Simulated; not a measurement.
**CH₆GeO: single points with varied inputs**

Aim: run CH₆GeO under a spread of inputs, and see what each costs and gives.

Method: the settings change from run to run; program: unnamed code, Gaussian basis.

### 1 The relaxed structure

The geometry comes from an earlier relaxation with PBE0-D4 in a triple-zeta def2 set; it is a stationary point, not always the lowest conformer.

SMILES `O[CH2][GeH3]`, 9 atoms, charge 0, spin multiplicity 1.

Atoms are counted from 1 here; the program's logs count them from 0.

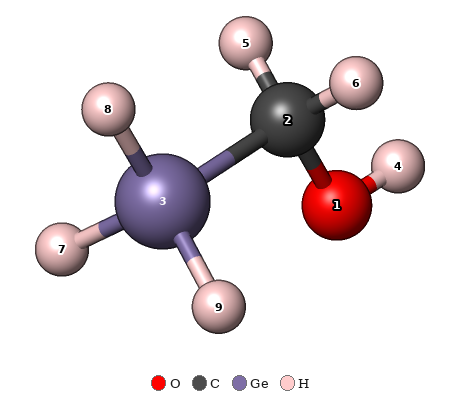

The geometry (oxygen red, carbon dark grey, germanium purple, hydrogen pink); atoms are numbered from 1 in the order of the file.

### 2 BLYP/cc-pVTZ-DK

Options: D4 dispersion, relativity set to scalar, high accuracy.

Input file in.yaml:

```yaml
crystal:
  periodic: [false, false, false]
  atoms:
    - {symbol: O, position_ang: [-1.059412, -0.165161, -1.285006]}
    - {symbol: C, position_ang: [-0.095007, 0.554258, -0.541162]}
    - {symbol: Ge, position_ang: [0.456578, -0.562011, 0.982468]}
    - {symbol: H, position_ang: [-1.336457, 0.371206, -2.032041]}
    - {symbol: H, position_ang: [-0.495942, 1.499937, -0.153807]}
    - {symbol: H, position_ang: [0.793936, 0.790786, -1.140275]}
    - {symbol: H, position_ang: [-0.754128, -0.865192, 1.878086]}
    - {symbol: H, position_ang: [1.512159, 0.207418, 1.798277]}
    - {symbol: H, position_ang: [1.066871, -1.877741, 0.476361]}
basis:
  gaussian: {orbitals: cc-pVTZ-DK}
hamiltonian: {xc: {name: BLYP}, dispersion: d4, pseudopotentials: {relativity: scalar}}
accuracy: high
output: {forces: true}
```

Started as:

```sh
$ dft run in.yaml --threads 2 --pin off --events-out ev --progress --plain --max-ram 4352MiB
```

The program printed:

```text
Functional definition: BLYP
  name "BLYP"
  cite "Becke, Phys. Rev. A 38, 3098 (1988) doi:10.1103/PhysRevA.38.3098"
  cite "Lee, Yang & Parr, Phys. Rev. B 37, 785 (1988) doi:10.1103/PhysRevB.37.785"
  parameter beta = 0.0042
  parameter a = 0.04918
  parameter b = 0.132
  parameter c = 0.2533
  parameter d = 0.349
  exchange = b88_x(beta = beta)
  correlation = lyp_c(a = a, b = b, c = c, d = d)
3274 factors; integrals over basis functions are off by at most 4.5e-9 eV
mean field evaluation 1: about -60288.9202 eV, gradient 6.7e1 eV
mean field evaluation 2: about -60266.1711 eV, gradient 1.2e2 eV
mean field evaluation 4: about -60297.2646 eV, gradient 1.0e1 eV
mean field evaluation 8: about -60297.4327 eV, gradient 5.5e-1 eV
mean field evaluation 16: about -60297.4331 eV, gradient 7.4e-6 eV
mean field -60297.43313867 eV, -2215.8897967781 hartree, gradient 8.5e-9 eV, S^2 0.000000; 0 other end points of the search recorded, 0 dependent functions left out
the calculation of the forces begins
reference -60297.43319704 eV, -2215.8897989230 hartree; 26, 26 occupied and 161, 161 virtual orbitals, 3274 factors
Total energy: -60297.72785712 eV, -2215.9006274811 hartree
Relativity: scalar
Atom 0 at    -1.059412    -0.165161    -1.285006 Å, force    -0.404316    -0.749812     0.010520 eV/Å
Atom 1 at    -0.095007     0.554258    -0.541162 Å, force     0.332018     0.469468     0.096231 eV/Å
Atom 2 at     0.456578    -0.562011     0.982468 Å, force     0.087923    -0.169013     0.236630 eV/Å
Atom 3 at    -1.336457     0.371206    -2.032041 Å, force    -0.179946     0.291890    -0.444424 eV/Å
Atom 4 at    -0.495942     1.499937    -0.153807 Å, force    -0.022811     0.155121     0.091436 eV/Å
Atom 5 at     0.793936     0.790786    -1.140275 Å, force     0.165818     0.051043    -0.053142 eV/Å
Atom 6 at    -0.754128    -0.865192     1.878086 Å, force    -0.037067    -0.019148     0.033195 eV/Å
Atom 7 at     1.512159     0.207418     1.798277 Å, force     0.040242     0.019900     0.038334 eV/Å
Atom 8 at     1.066871    -1.877741     0.476361 Å, force     0.018138    -0.049449    -0.008780 eV/Å
Dipole moment:     0.026807     0.330152    -0.202073 e Å
```

Wall time 7.5 s (2 threads of AMD EPYC 9R45, shared host); peak memory 0.83 GiB.

Largest force 0.852 eV/Å, dipole 1.86 D.

### 3 B97/aug-cc-pVDZ

Options: atoms shaken by 0.03 Å, finite nuclei.

Input file in.yaml:

```yaml
crystal:
  periodic: [false, false, false]
  atoms:
    - {symbol: O, position_ang: [-1.039793, -0.136897, -1.285848]}
    - {symbol: C, position_ang: [-0.138192, 0.556670, -0.559343]}
    - {symbol: Ge, position_ang: [0.524849, -0.621031, 1.022606]}
    - {symbol: H, position_ang: [-1.305553, 0.309203, -2.100003]}
    - {symbol: H, position_ang: [-0.477090, 1.450516, -0.177337]}
    - {symbol: H, position_ang: [0.796440, 0.741766, -1.166259]}
    - {symbol: H, position_ang: [-0.711849, -0.927540, 1.899245]}
    - {symbol: H, position_ang: [1.529476, 0.147538, 1.775193]}
    - {symbol: H, position_ang: [1.072725, -1.878618, 0.501297]}
basis:
  gaussian: {orbitals: aug-cc-pVDZ, nuclear_model: gaussian}
hamiltonian: {xc: {name: B97}}
```

The command is unchanged.

The program printed:

```text
Functional definition: B97
  name "B97"
  cite "Becke, J. Chem. Phys. 107, 8554 (1997) doi:10.1063/1.475007"
  parameter cx = 0.1943
  parameter cx0 = 0.8094
  parameter cx1 = 0.5073
  parameter cx2 = 0.7481
  parameter css0 = 0.1737
  parameter css1 = 2.3487
  parameter css2 = -2.4868
  parameter cos0 = 0.9454
  parameter cos1 = 0.7471
  parameter cos2 = -4.5961
  exchange = spin_sum(e_x_unif_s*poly(b97_u_x, cx0, cx1, cx2)) + cx*exact_x
  correlation = spin_sum(e_c_pw_same_spin*poly(b97_u_same, css0, css1, css2))
      + integral(e_c_pw_opposite_spin*poly(b97_u_opposite, cos0, cos1, cos2))
1276 factors; their error is unknown
mean field evaluation 1: about -59687.9822 eV, gradient 5.5e1 eV
mean field evaluation 2: about -59677.0358 eV, gradient 9.0e1 eV
mean field evaluation 4: about -59694.4203 eV, gradient 5.1e0 eV
mean field evaluation 8: about -59694.6395 eV, gradient 4.5e-2 eV
mean field -59694.63954711 eV, -2193.7375408763 hartree, gradient 4.7e-5 eV, S^2 0.000000; 0 other end points of the search recorded, 0 dependent functions left out
reference -59694.63958974 eV, -2193.7375424431 hartree; 26, 26 occupied and 110, 110 virtual orbitals, 1276 factors
Total energy: -59694.63958974 eV, -2193.7375424431 hartree
```

It took 2.1 s on 2 threads of AMD EPYC 9R45, shared host; peak memory 0.32 GiB.

### 4 B2PLYP/aug-cc-pVTZ

Set apart from the defaults: atoms shaken by 0.03 Å.

Input file in.yaml:

```yaml
crystal:
  periodic: [false, false, false]
  atoms:
    - {symbol: O, position_ang: [-1.061581, -0.159543, -1.307332]}
    - {symbol: C, position_ang: [-0.106263, 0.540374, -0.556504]}
    - {symbol: Ge, position_ang: [0.437484, -0.559280, 0.963650]}
    - {symbol: H, position_ang: [-1.362602, 0.376790, -2.023475]}
    - {symbol: H, position_ang: [-0.492556, 1.520935, -0.119146]}
    - {symbol: H, position_ang: [0.777388, 0.757002, -1.093629]}
    - {symbol: H, position_ang: [-0.693889, -0.852636, 1.892994]}
    - {symbol: H, position_ang: [1.508628, 0.203040, 1.805812]}
    - {symbol: H, position_ang: [1.061448, -1.889973, 0.431985]}
basis:
  gaussian: {orbitals: aug-cc-pVTZ}
hamiltonian: {xc: {name: B2PLYP}}
```

The command is unchanged.

The program printed:

```text
Functional definition: B2PLYP
  name "B2PLYP"
  cite "Grimme, J. Chem. Phys. 124, 034108 (2006) doi:10.1063/1.2148954"
  cite "Becke, Phys. Rev. A 38, 3098 (1988) doi:10.1103/PhysRevA.38.3098"
  cite "Lee, Yang & Parr, Phys. Rev. B 37, 785 (1988) doi:10.1103/PhysRevB.37.785"
  parameter a = 0.53
  parameter c = 0.27
  exchange = (1 - a)*b88_x + a*exact_x
  correlation = (1 - c)*lyp_c + c*(mp2_os + mp2_ss)
1660 factors; integrals over basis functions are off by at most 7.9e-4 eV
mean field evaluation 1: about -59679.3089 eV, gradient 4.5e1 eV
mean field evaluation 2: about -59679.3409 eV, gradient 4.5e1 eV
mean field evaluation 4: about -59683.0739 eV, gradient 4.1e0 eV
mean field evaluation 8: about -59683.1042 eV, gradient 2.7e-1 eV
mean field evaluation 16: about -59683.1043 eV, gradient 1.9e-5 eV
mean field -59683.10431449 eV, -2193.3136288963 hartree, gradient 5.9e-6 eV, S^2 0.000000; 0 other end points of the search recorded, 0 dependent functions left out
11 core orbitals not correlated: weight in the atoms' cores, before any rotation towards them, 1.000 or more for the frozen orbitals, at most 0.000 for the correlated occupied ones
reference -59683.10450427 eV, -2193.3136358706 hartree; 15, 15 occupied and 263, 263 virtual orbitals, 1660 factors
second order -21.39342461 eV of doubles, -0.00000000 eV of singles
Total energy: -59688.88072891 eV, -2193.5259082111 hartree
```

Wall time 6.5 s (2 threads of AMD EPYC 9R45, shared host); peak memory 1 GiB.

### 5 wB97X-V/aug-cc-pVTZ

This run has multiplicity 3, finite nuclei, relativity set to scalar.

Input file in.yaml:

```yaml
crystal:
  periodic: [false, false, false]
  atoms:
    - {symbol: O, position_ang: [-1.059412, -0.165161, -1.285006]}
    - {symbol: C, position_ang: [-0.095007, 0.554258, -0.541162]}
    - {symbol: Ge, position_ang: [0.456578, -0.562011, 0.982468]}
    - {symbol: H, position_ang: [-1.336457, 0.371206, -2.032041]}
    - {symbol: H, position_ang: [-0.495942, 1.499937, -0.153807]}
    - {symbol: H, position_ang: [0.793936, 0.790786, -1.140275]}
    - {symbol: H, position_ang: [-0.754128, -0.865192, 1.878086]}
    - {symbol: H, position_ang: [1.512159, 0.207418, 1.798277]}
    - {symbol: H, position_ang: [1.066871, -1.877741, 0.476361]}
basis:
  gaussian: {orbitals: aug-cc-pVTZ, nuclear_model: gaussian}
magnetization: {spin_polarized: true, initial_magnetization: 2}
hamiltonian: {xc: {name: wB97X-V}, pseudopotentials: {relativity: scalar}}
output: {forces: true}
```

Launched as before.

The program printed:

```text
Functional definition: wB97X-V
  name "wB97X-V"
  cite "Mardirossian & Head-Gordon, Phys. Chem. Chem. Phys. 16, 9904 (2014) doi:10.1039/C3CP54374A"
  cite "Becke, J. Chem. Phys. 107, 8554 (1997) doi:10.1063/1.475007"
  cite "Vydrov & Van Voorhis, J. Chem. Phys. 133, 244103 (2010) doi:10.1063/1.3521275"
  parameter omega = 0.3/bohr
  parameter cx = 0.167
  parameter cx1 = 0.603
  parameter cx2 = 1.194
  parameter css0 = 0.556
  parameter css1 = -0.257
  parameter cos0 = 1.219
  parameter cos1 = -1.850
  parameter b = 6.0
  parameter c = 0.01
  exchange = spin_sum(e_x_unif_sr(omega)*poly(b97_u_x, 1 - cx, cx1, cx2)) + cx*exact_x_sr(omega) + exact_x_lr(omega)
  correlation = spin_sum(e_c_pw_same_spin*poly(b97_u_same, css0, css1))
      + integral(e_c_pw_opposite_spin*poly(b97_u_opposite, cos0, cos1)) + vv10(b, c)
1272 factors; their error is unknown
465 factors; integrals over basis functions are off by at most 2.5e-5 eV
mean field evaluation 1: about -60152.6373 eV, gradient 3.2e1 eV
mean field evaluation 2: about -60151.2746 eV, gradient 4.0e1 eV
mean field evaluation 4: about -60156.6541 eV, gradient 2.3e0 eV
mean field evaluation 8: about -60156.8006 eV, gradient 2.9e-1 eV
mean field evaluation 16: about -60156.9707 eV, gradient 2.8e-2 eV
mean field evaluation 32: about -60157.5360 eV, gradient 6.0e-2 eV
mean field -60157.53582525 eV, -2210.7486653355 hartree, gradient 6.6e-6 eV, S^2 2.004423; 4 other end points of the search recorded, 0 dependent functions left out
the calculation of the forces begins
reference -60157.53582642 eV, -2210.7486653785 hartree; 27, 25 occupied and 262, 264 virtual orbitals, 1272 factors
Total energy: -60157.53582642 eV, -2210.7486653785 hartree
Relativity: scalar
Atom 0 at    -1.059412    -0.165161    -1.285006 Å, force     1.560531    -1.817820     3.338779 eV/Å
Atom 1 at    -0.095007     0.554258    -0.541162 Å, force     0.690828    -1.499145     1.987337 eV/Å
Atom 2 at     0.456578    -0.562011     0.982468 Å, force     0.171160    -0.593610     0.649619 eV/Å
Atom 3 at    -1.336457     0.371206    -2.032041 Å, force    -1.467537     2.568106    -3.757345 eV/Å
Atom 4 at    -0.495942     1.499937    -0.153807 Å, force    -0.326810     0.299525    -0.665549 eV/Å
Atom 5 at     0.793936     0.790786    -1.140275 Å, force    -0.343341     0.308077    -0.650733 eV/Å
Atom 6 at    -0.754128    -0.865192     1.878086 Å, force     0.402456     0.226283    -0.471411 eV/Å
Atom 7 at     1.512159     0.207418     1.798277 Å, force    -0.418260    -0.090586    -0.478771 eV/Å
Atom 8 at     1.066871    -1.877741     0.476361 Å, force    -0.269029     0.599170     0.048074 eV/Å
Dipole moment:     0.598742    -0.167534     0.902640 e Å
```

It took 57 s on 2 threads of AMD EPYC 9R45, shared host; peak memory 1.4 GiB.

Largest force 4.782 eV/Å, dipole 5.26 D, ⟨S²⟩ 2.004.

### 6 CAM-B3LYP/x2c-TZVPPall

Options: multiplicity 3, restricted open-shell orbitals, a grid of angular degree 11, high accuracy.

in.yaml, as its differences from that of step 5:

```diff
@@ -13,5 +13,6 @@
 basis:
-  gaussian: {orbitals: aug-cc-pVTZ, nuclear_model: gaussian}
-magnetization: {spin_polarized: true, initial_magnetization: 2}
-hamiltonian: {xc: {name: wB97X-V}, pseudopotentials: {relativity: scalar}}
+  gaussian: {orbitals: x2c-TZVPPall, final_grid: {core_spheres: 5, valence_spheres: 4, degree: 11}}
+magnetization: {spin_polarized: false, initial_magnetization: 2}
+hamiltonian: {xc: {name: CAM-B3LYP}}
+accuracy: high
 output: {forces: true}
```

Same command.

The program printed:

```text
Functional definition: CAM-B3LYP
  name "CAM-B3LYP"
  cite "Yanai, Tew & Handy, Chem. Phys. Lett. 393, 51 (2004) doi:10.1016/j.cplett.2004.06.011"
  cite "Iikura, Tsuneda, Yanai & Hirao, J. Chem. Phys. 115, 3540 (2001) doi:10.1063/1.1383587"
  cite "Becke, Phys. Rev. A 38, 3098 (1988) doi:10.1103/PhysRevA.38.3098"
  cite "Lee, Yang & Parr, Phys. Rev. B 37, 785 (1988) doi:10.1103/PhysRevB.37.785"
  cite "Vosko, Wilk & Nusair, Can. J. Phys. 58, 1200 (1980) doi:10.1139/p80-159"
  parameter alpha = 0.19
  parameter beta = 0.46
  parameter omega = 0.33/bohr
  parameter ac = 0.81
  # Exact exchange under (alpha + beta erf(omega r))/r, Becke's under what is left of 1/r.
  exchange = (1 - alpha - beta)*b88_x + beta*b88_x_sr(omega) + alpha*exact_x + beta*exact_x_lr(omega)
  correlation = (1 - ac)*vwn5_c + ac*lyp_c
3398 factors; integrals over basis functions are off by at most 1.4e-8 eV
482 factors; integrals over basis functions are off by at most 2.1e-9 eV
mean field evaluation 1: about -60281.2679 eV, gradient 6.1e1 eV
mean field evaluation 2: about -60281.3793 eV, gradient 6.1e1 eV
mean field evaluation 4: about -60288.4736 eV, gradient 2.1e1 eV
mean field evaluation 8: about -60291.2510 eV, gradient 5.1e0 eV
mean field evaluation 16: about -60291.3685 eV, gradient 3.5e-2 eV
mean field evaluation 32: about -60291.3686 eV, gradient 1.4e-4 eV
mean field evaluation 64: about -60286.8445 eV, gradient 3.1e1 eV
mean field evaluation 96: about -60289.1663 eV, gradient 2.7e0 eV
mean field -60291.36855462 eV, -2215.6669274250 hartree, gradient 9.4e-8 eV, S^2 2.000000; 4 other end points of the search recorded, 0 dependent functions left out
the calculation of the forces begins
reference -60291.36859079 eV, -2215.6669287540 hartree; 27, 25 occupied and 167, 169 virtual orbitals, 3398 factors
Total energy: -60291.36859079 eV, -2215.6669287540 hartree
Relativity: scalar
Atom 0 at    -1.059412    -0.165161    -1.285006 Å, force     1.357238    -2.741808     3.734682 eV/Å
Atom 1 at    -0.095007     0.554258    -0.541162 Å, force     1.316140    -0.723511     2.251738 eV/Å
Atom 2 at     0.456578    -0.562011     0.982468 Å, force    -0.090716    -0.406845     0.173839 eV/Å
Atom 3 at    -1.336457     0.371206    -2.032041 Å, force    -1.720712     3.152378    -4.508318 eV/Å
Atom 4 at    -0.495942     1.499937    -0.153807 Å, force    -0.411426     0.202142    -0.807540 eV/Å
Atom 5 at     0.793936     0.790786    -1.140275 Å, force    -0.510512     0.256037    -0.729803 eV/Å
Atom 6 at    -0.754128    -0.865192     1.878086 Å, force     0.217675     0.065873    -0.123518 eV/Å
Atom 7 at     1.512159     0.207418     1.798277 Å, force    -0.086501    -0.028522    -0.094112 eV/Å
Atom 8 at     1.066871    -1.877741     0.476361 Å, force    -0.071185     0.224256     0.103032 eV/Å
Dipole moment:     0.365158     0.039584     0.448795 e Å
```

Wall time 20 s (2 threads of AMD EPYC 9R45, shared host); peak memory 1.4 GiB.

Largest force 5.764 eV/Å, dipole 2.79 D.

### 7 SPW92/def2-TZVP

Set apart from the defaults: atoms shaken by 0.08 Å.

Input file in.yaml:

```yaml
crystal:
  periodic: [false, false, false]
  atoms:
    - {symbol: O, position_ang: [-1.024596, -0.219717, -1.408309]}
    - {symbol: C, position_ang: [-0.130889, 0.522622, -0.579651]}
    - {symbol: Ge, position_ang: [0.513982, -0.574450, 1.031266]}
    - {symbol: H, position_ang: [-1.380227, 0.347528, -1.925531]}
    - {symbol: H, position_ang: [-0.354274, 1.648271, -0.037564]}
    - {symbol: H, position_ang: [0.792097, 0.664145, -1.117699]}
    - {symbol: H, position_ang: [-0.883161, -0.851338, 2.078891]}
    - {symbol: H, position_ang: [1.445580, 0.198070, 1.833964]}
    - {symbol: H, position_ang: [1.086396, -1.945085, 0.454420]}
basis:
  gaussian: {orbitals: def2-TZVP}
hamiltonian: {xc: {name: SPW92}}
```

Same command.

The program printed:

```text
Functional definition: SPW92
  name "SPW92"
  cite "Dirac, Proc. Camb. Phil. Soc. 26, 376 (1930) doi:10.1017/S0305004100016108"
  cite "Slater, Phys. Rev. 81, 385 (1951) doi:10.1103/PhysRev.81.385"
  cite "Perdew & Wang, Phys. Rev. B 45, 13244 (1992) doi:10.1103/PhysRevB.45.13244"
  exchange = slater_x
  correlation = pw_c
953 factors; their error is unknown
mean field evaluation 1: about -59578.7388 eV, gradient 7.0e1 eV
mean field evaluation 2: about -59496.2887 eV, gradient 1.7e2 eV
mean field evaluation 4: about -59586.9766 eV, gradient 1.5e1 eV
mean field evaluation 8: about -59587.4255 eV, gradient 9.4e-2 eV
mean field evaluation 16: about -59587.4008 eV, gradient 7.3e-5 eV
mean field -59587.40082393 eV, -2189.7965904885 hartree, gradient 7.3e-5 eV, S^2 0.000000; 0 other end points of the search recorded, 0 dependent functions left out
reference -59587.40086087 eV, -2189.7965918458 hartree; 26, 26 occupied and 120, 120 virtual orbitals, 953 factors
Total energy: -59587.40086087 eV, -2189.7965918458 hartree
```

Run time: 0.45 s. Hardware: 2 threads of AMD EPYC 9R45, shared host.

### 8 SPW92/def2-TZVP

This run has coordinates scaled by 1.12.

Input file in.yaml:

```yaml
crystal:
  periodic: [false, false, false]
  atoms:
    - {symbol: O, position_ang: [-1.186542, -0.184980, -1.439207]}
    - {symbol: C, position_ang: [-0.106408, 0.620769, -0.606102]}
    - {symbol: Ge, position_ang: [0.511367, -0.629452, 1.100365]}
    - {symbol: H, position_ang: [-1.496832, 0.415751, -2.275886]}
    - {symbol: H, position_ang: [-0.555455, 1.679930, -0.172264]}
    - {symbol: H, position_ang: [0.889208, 0.885680, -1.277108]}
    - {symbol: H, position_ang: [-0.844623, -0.969015, 2.103456]}
    - {symbol: H, position_ang: [1.693618, 0.232308, 2.014071]}
    - {symbol: H, position_ang: [1.194896, -2.103070, 0.533524]}
basis:
  gaussian: {orbitals: def2-TZVP}
hamiltonian: {xc: {name: SPW92}}
```

Same command.

The program printed:

```text
Functional definition: SPW92
  name "SPW92"
  cite "Dirac, Proc. Camb. Phil. Soc. 26, 376 (1930) doi:10.1017/S0305004100016108"
  cite "Slater, Phys. Rev. 81, 385 (1951) doi:10.1103/PhysRev.81.385"
  cite "Perdew & Wang, Phys. Rev. B 45, 13244 (1992) doi:10.1103/PhysRevB.45.13244"
  exchange = slater_x
  correlation = pw_c
953 factors; their error is unknown
mean field evaluation 1: about -59579.6642 eV, gradient 6.3e1 eV
mean field evaluation 2: about -59484.3338 eV, gradient 1.7e2 eV
mean field evaluation 4: about -59586.1016 eV, gradient 1.6e1 eV
mean field evaluation 8: about -59586.9506 eV, gradient 1.8e-1 eV
mean field evaluation 16: about -59586.9271 eV, gradient 2.3e-4 eV
mean field -59586.92713022 eV, -2189.7791825657 hartree, gradient 3.0e-5 eV, S^2 0.000000; 0 other end points of the search recorded, 0 dependent functions left out
reference -59586.92717046 eV, -2189.7791840444 hartree; 26, 26 occupied and 120, 120 virtual orbitals, 953 factors
Total energy: -59586.92717046 eV, -2189.7791840444 hartree
```

Wall time 0.5 s (2 threads of AMD EPYC 9R45, shared host).

(Part 1 of 2 ends here.)
